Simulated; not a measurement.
# H₅N₃OW: single points with varied inputs

Aim: run H₅N₃OW under a spread of inputs, and see what each costs and gives.

Method: the settings change from run to run; program: unnamed code, Gaussian basis.

## (1) The relaxed structure

The structure was relaxed beforehand with PBE0-D4 in a triple-zeta def2 set. W takes a core potential in def2 sets; no spin-orbit term is included.

SMILES `[NH]=[W](=[NH])([NH2])[OH]`, 10 atoms, charge 0, spin multiplicity 1.

Atoms are counted from 1 here; the program's logs count them from 0.

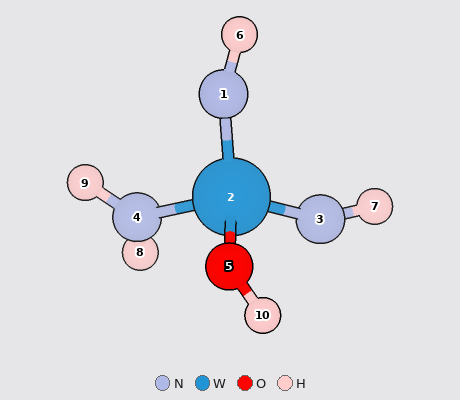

The structure; nitrogen light blue, tungsten blue, oxygen red, hydrogen pink; atoms are numbered from 1 in the order of the file.

## (2) B97M-V/x2c-TZVPPall

Options: atoms shaken by 0.03 Å, high accuracy.

in.yaml

```yaml
crystal:
  periodic: [false, false, false]
  atoms:
    - {symbol: N, position_ang: [-1.337849, 0.315314, -1.210105]}
    - {symbol: W, position_ang: [0.071280, 0.153198, -0.204473]}
    - {symbol: N, position_ang: [1.238904, -0.961366, -0.755204]}
    - {symbol: N, position_ang: [-0.696783, -0.422228, 1.543012]}
    - {symbol: O, position_ang: [0.908653, 1.922728, -0.015023]}
    - {symbol: H, position_ang: [-1.888067, 0.206796, -2.013648]}
    - {symbol: H, position_ang: [1.644489, -1.713345, -1.305142]}
    - {symbol: H, position_ang: [-0.149110, -1.085677, 2.133049]}
    - {symbol: H, position_ang: [-1.598340, -0.390341, 1.798349]}
    - {symbol: H, position_ang: [1.797958, 1.975329, 0.031553]}
basis:
  gaussian: {orbitals: x2c-TZVPPall}
hamiltonian: {xc: {name: B97M-V}}
accuracy: high
output: {forces: true}
```

On the command line:

```
$ dft run in.yaml --threads 4 --pin off --events-out ev --progress --plain --max-ram 10444MiB
```

Output:

```text
Functional definition: B97M-V
  name "B97M-V"
  cite "Mardirossian & Head-Gordon, J. Chem. Phys. 142, 074111 (2015) doi:10.1063/1.4907719"
  cite "Becke, J. Chem. Phys. 107, 8554 (1997) doi:10.1063/1.475007"
  cite "Vydrov & Van Voorhis, J. Chem. Phys. 133, 244103 (2010) doi:10.1063/1.3521275"
  # Of w^i u^j: cxij and so on, Table III.
  parameter cx00 = 1.000
  parameter cx01 = 1.308
  parameter cx02 = 1.901
  parameter cx10 = 0.416
  parameter cx11 = 3.070
  parameter css00 = 1.000
  parameter css02 = -1.855
  parameter css10 = -5.668
  parameter css32 = -20.497
  parameter css42 = -20.364
  parameter cos00 = 1.000
  parameter cos01 = 1.573
  parameter cos03 = -6.298
  parameter cos10 = 2.535
  parameter cos32 = -6.427
  parameter b = 6.0
  parameter c = 0.01
  gx(w, u) = cx00 + cx01*u + cx02*u^2 + (cx10 + cx11*u)*w
  gss(w, u) = css00 + css02*u^2 + css10*w + (css32*w^3 + css42*w^4)*u^2
  gos(w, u) = cos00 + cos01*u + cos03*u^3 + cos10*w + cos32*w^3*u^2
  exchange = spin_sum(e_x_unif_s*gx(b97_w, b97_u_x))
  correlation = spin_sum(e_c_pw_mod_same_spin*gss(b97_w, b97_u_same))
      + integral(e_c_pw_mod_opposite_spin*gos(b97_w_opposite, b97_u_opposite)) + vv10(b, c)
4957 factors; integrals over basis functions are off by at most 7.8e-9 eV
mean field evaluation 1: about -445844.7012 eV, gradient 1.4e2 eV
mean field evaluation 2: about -445637.9390 eV, gradient 3.6e2 eV
mean field evaluation 4: about -445875.1408 eV, gradient 3.3e1 eV
mean field evaluation 8: about -445876.9998 eV, gradient 7.4e-1 eV
mean field evaluation 16: about -445877.0003 eV, gradient 2.0e-3 eV
mean field -445877.00034530 eV, -16385.6775364041 hartree, gradient 6.8e-8 eV, S^2 0.000000; 0 other end points of the search recorded, 0 dependent functions left out
the calculation of the forces begins
reference -445877.00035601 eV, -16385.6775367978 hartree; 54, 54 occupied and 237, 237 virtual orbitals, 4957 factors
Total energy: -445877.00035601 eV, -16385.6775367978 hartree
Relativity: scalar
Atom 0 at    -1.337849     0.315314    -1.210105 Å, force     0.514684     0.359077     0.388988 eV/Å
Atom 1 at     0.071280     0.153198    -0.204473 Å, force    -1.514542     2.703672     2.246037 eV/Å
Atom 2 at     1.238904    -0.961366    -0.755204 Å, force     1.666601    -2.168913    -0.900389 eV/Å
Atom 3 at    -0.696783    -0.422228     1.543012 Å, force     5.356315    -1.066544    -1.017909 eV/Å
Atom 4 at     0.908653     1.922728    -0.015023 Å, force    -4.812203    -1.435030    -0.406542 eV/Å
Atom 5 at    -1.888067     0.206796    -2.013648 Å, force    -0.674876    -0.227662    -0.906107 eV/Å
Atom 6 at     1.644489    -1.713345    -1.305142 Å, force    -0.194831     0.514033     0.265396 eV/Å
Atom 7 at    -0.149110    -1.085677     2.133049 Å, force    -0.984280     1.039890    -0.779440 eV/Å
Atom 8 at    -1.598340    -0.390341     1.798349 Å, force    -3.581929     0.079446     0.928159 eV/Å
Atom 9 at     1.797958     1.975329     0.031553 Å, force     4.225060     0.202032     0.181807 eV/Å
Dipole moment:     0.109974    -0.425762     0.053442 e Å
```

Run time: 3.1 min. Hardware: 4 threads of Arm Neoverse N1, shared host; peak memory 2.8 GiB.

Largest force 5.556 eV/Å, dipole 2.13 D.

## (3) BHLYP/ANO-RCC-VTZP

Set apart from the defaults: D3(BJ) dispersion, the search for lower states set to light.

in.yaml

```yaml
crystal:
  periodic: [false, false, false]
  atoms:
    - {symbol: N, position_ang: [-1.341173, 0.328690, -1.244409]}
    - {symbol: W, position_ang: [0.043807, 0.181559, -0.180036]}
    - {symbol: N, position_ang: [1.253528, -0.979832, -0.696693]}
    - {symbol: N, position_ang: [-0.628385, -0.444046, 1.541689]}
    - {symbol: O, position_ang: [0.856719, 1.906715, -0.043562]}
    - {symbol: H, position_ang: [-1.930877, 0.160997, -2.042765]}
    - {symbol: H, position_ang: [1.656535, -1.677671, -1.301385]}
    - {symbol: H, position_ang: [-0.131869, -1.096957, 2.126559]}
    - {symbol: H, position_ang: [-1.590154, -0.350548, 1.826733]}
    - {symbol: H, position_ang: [1.811869, 1.971073, 0.013868]}
basis:
  gaussian: {orbitals: ANO-RCC-VTZP}
hamiltonian: {xc: {name: BHLYP}, dispersion: d3bj}
scf: {lower_state_search: light}
output: {forces: true}
```

Same command.

Output:

```text
Functional definition: BHLYP
  name "BHLYP"
  cite "Becke, J. Chem. Phys. 98, 1372 (1993) doi:10.1063/1.464304"
  cite "Becke, Phys. Rev. A 38, 3098 (1988) doi:10.1103/PhysRevA.38.3098"
  cite "Lee, Yang & Parr, Phys. Rev. B 37, 785 (1988) doi:10.1103/PhysRevB.37.785"
  parameter a = 0.5
  exchange = (1 - a)*b88_x + a*exact_x
  correlation = lyp_c
2081 factors; integrals over basis functions are off by at most 9.3e-4 eV
mean field evaluation 1: about -445918.4678 eV, gradient 1.1e2 eV
mean field evaluation 2: about -445850.0386 eV, gradient 2.5e2 eV
mean field evaluation 4: about -445939.0146 eV, gradient 1.0e1 eV
mean field evaluation 8: about -445939.1971 eV, gradient 1.5e0 eV
mean field evaluation 16: about -445939.2005 eV, gradient 1.6e-3 eV
mean field -445939.20048235 eV, -16387.9633492799 hartree, gradient 7.6e-5 eV, S^2 0.000000; 0 other end points of the search recorded, 0 dependent functions left out
the calculation of the forces begins
reference -445939.20069328 eV, -16387.9633570315 hartree; 54, 54 occupied and 240, 240 virtual orbitals, 2081 factors
Total energy: -445939.56147795 eV, -16387.9766156233 hartree
Relativity: scalar
Atom 0 at    -1.341173     0.328690    -1.244409 Å, force     0.476709    -0.108319     0.243531 eV/Å
Atom 1 at     0.043807     0.181559    -0.180036 Å, force    -0.117174    -0.374120    -0.608742 eV/Å
Atom 2 at     1.253528    -0.979832    -0.696693 Å, force    -0.420300     0.322687     0.021169 eV/Å
Atom 3 at    -0.628385    -0.444046     1.541689 Å, force    -0.056084    -0.084931     0.060292 eV/Å
Atom 4 at     0.856719     1.906715    -0.043562 Å, force     0.405113    -0.346204     0.041187 eV/Å
Atom 5 at    -1.930877     0.160997    -2.042765 Å, force     0.265706     0.058117     0.345031 eV/Å
Atom 6 at     1.656535    -1.677671    -1.301385 Å, force    -0.187920     0.304301     0.263591 eV/Å
Atom 7 at    -0.131869    -1.096957     2.126559 Å, force    -0.203724     0.263759    -0.228572 eV/Å
Atom 8 at    -1.590154    -0.350548     1.826733 Å, force     0.384984    -0.037937    -0.105433 eV/Å
Atom 9 at     1.811869     1.971073     0.013868 Å, force    -0.547309     0.002647    -0.032053 eV/Å
Dipole moment:     0.084682    -0.353946     0.119009 e Å
```

Run time: 82 s. Hardware: 4 threads of Arm Neoverse N1, shared host; peak memory 1.6 GiB.

Largest force 0.724 eV/Å, dipole 1.84 D.

## (4) revPBE/def2-mTZVP

This run has D4 dispersion, high accuracy.

Edit in.yaml of step 3 so:

```diff
@@ -14,5 +14,4 @@
 basis:
-  gaussian: {orbitals: ANO-RCC-VTZP}
-hamiltonian: {xc: {name: BHLYP}, dispersion: d3bj}
-scf: {lower_state_search: light}
-output: {forces: true}
+  gaussian: {orbitals: def2-mTZVP}
+hamiltonian: {xc: {name: revPBE}, dispersion: d4}
+accuracy: high
```

The command is unchanged.

Output:

```text
Functional definition: revPBE
  name "revPBE"
  cite "Zhang & Yang, Phys. Rev. Lett. 80, 890 (1998) doi:10.1103/PhysRevLett.80.890"
  cite "Perdew, Burke & Ernzerhof, Phys. Rev. Lett. 77, 3865 (1996) doi:10.1103/PhysRevLett.77.3865"
  parameter kappa = 1.245
  parameter beta = 0.06672455060314922
  exchange = pbe_x(kappa = kappa, mu = beta*pi^2/3)
  correlation = pbe_c(beta = beta)
2633 factors; integrals over basis functions are off by at most 6.3e-9 eV
mean field evaluation 1: about -8394.2364 eV, gradient 1.4e2 eV
mean field evaluation 2: about -8180.9828 eV, gradient 3.2e2 eV
mean field evaluation 4: about -8422.8305 eV, gradient 5.8e1 eV
mean field evaluation 8: about -8429.4642 eV, gradient 1.5e0 eV
mean field evaluation 16: about -8429.4600 eV, gradient 1.5e-3 eV
mean field -8429.45999641 eV, -309.7769411749 hartree, gradient 1.8e-8 eV, S^2 0.000000; 0 other end points of the search recorded, 0 dependent functions left out
reference -8429.46000197 eV, -309.7769413791 hartree; 24, 24 occupied and 108, 108 virtual orbitals, 2633 factors
Total energy: -8430.08911347 eV, -309.8000608005 hartree
```

It took 7.5 s on 4 threads of Arm Neoverse N1, shared host; peak memory 0.46 GiB.

## (5) r2SCAN0/def2-SVPD

This run has charge +1, multiplicity 2, atoms shaken by 0.03 Å, D3(BJ) with three-body dispersion, high accuracy.

in.yaml

```yaml
crystal:
  periodic: [false, false, false]
  atoms:
    - {symbol: N, position_ang: [-1.283719, 0.335659, -1.276456]}
    - {symbol: W, position_ang: [0.040466, 0.194331, -0.231733]}
    - {symbol: N, position_ang: [1.258844, -0.961965, -0.718341]}
    - {symbol: N, position_ang: [-0.628703, -0.510415, 1.513718]}
    - {symbol: O, position_ang: [0.837746, 1.937144, -0.086307]}
    - {symbol: H, position_ang: [-1.945761, 0.201584, -2.043979]}
    - {symbol: H, position_ang: [1.683097, -1.631397, -1.327065]}
    - {symbol: H, position_ang: [-0.157993, -1.114553, 2.080764]}
    - {symbol: H, position_ang: [-1.548192, -0.412320, 1.804609]}
    - {symbol: H, position_ang: [1.814813, 2.041799, 0.007877]}
basis:
  gaussian: {orbitals: def2-SVPD}
total_charge: 1
magnetization: {spin_polarized: true, initial_magnetization: 1}
hamiltonian: {xc: {name: r2SCAN0}, dispersion: d3bjatm}
accuracy: high
```

Same command.

Output:

```text
Functional definition: r2SCAN0
  name "r2SCAN0"
  cite "Bursch, Neugebauer, Ehlert & Grimme, J. Chem. Phys. 156, 134105 (2022) doi:10.1063/5.0086040"
  cite "Furness, Kaplan, Ning, Perdew & Sun, J. Phys. Chem. Lett. 11, 8208 (2020) doi:10.1021/acs.jpclett.0c02405"
  cite "Furness, Kaplan, Ning, Perdew & Sun, J. Phys. Chem. Lett. 11, 9248 (2020) doi:10.1021/acs.jpclett.0c03077"
  parent r2scan
  parameter a = 0.25
  parameter k0 = 0.174
  parameter k1 = 0.065
  parameter a1 = 4.9479
  exchange = (1 - a)*r2scan_x(k0 = k0, k1 = k1, a1 = a1) + a*exact_x
  correlation = r2scan_c
3274 factors; integrals over basis functions are off by at most 3.4e-9 eV
mean field evaluation 1: about -8386.7200 eV, gradient 7.5e1 eV
mean field evaluation 2: about -8308.8900 eV, gradient 1.5e2 eV
mean field evaluation 4: about -8406.3319 eV, gradient 1.7e1 eV
mean field evaluation 8: about -8407.6259 eV, gradient 7.7e-1 eV
mean field evaluation 16: about -8407.8247 eV, gradient 4.6e-2 eV
mean field evaluation 32: about -8407.8248 eV, gradient 5.4e-4 eV
mean field evaluation 64: about -8407.8248 eV, gradient 8.0e-8 eV
mean field -8407.82481861 eV, -308.9818630555 hartree, gradient 8.0e-8 eV, S^2 0.818171; 6 other end points of the search recorded, 0 dependent functions left out
reference -8407.82482440 eV, -308.9818632685 hartree; 24, 23 occupied and 134, 135 virtual orbitals, 3274 factors
Total energy: -8407.89979459 eV, -308.9846183720 hartree
```

Run time: 95 s. Hardware: 4 threads of Arm Neoverse N1, shared host; peak memory 1.4 GiB.

⟨S²⟩ 0.818.

[end of part 1 of 2]
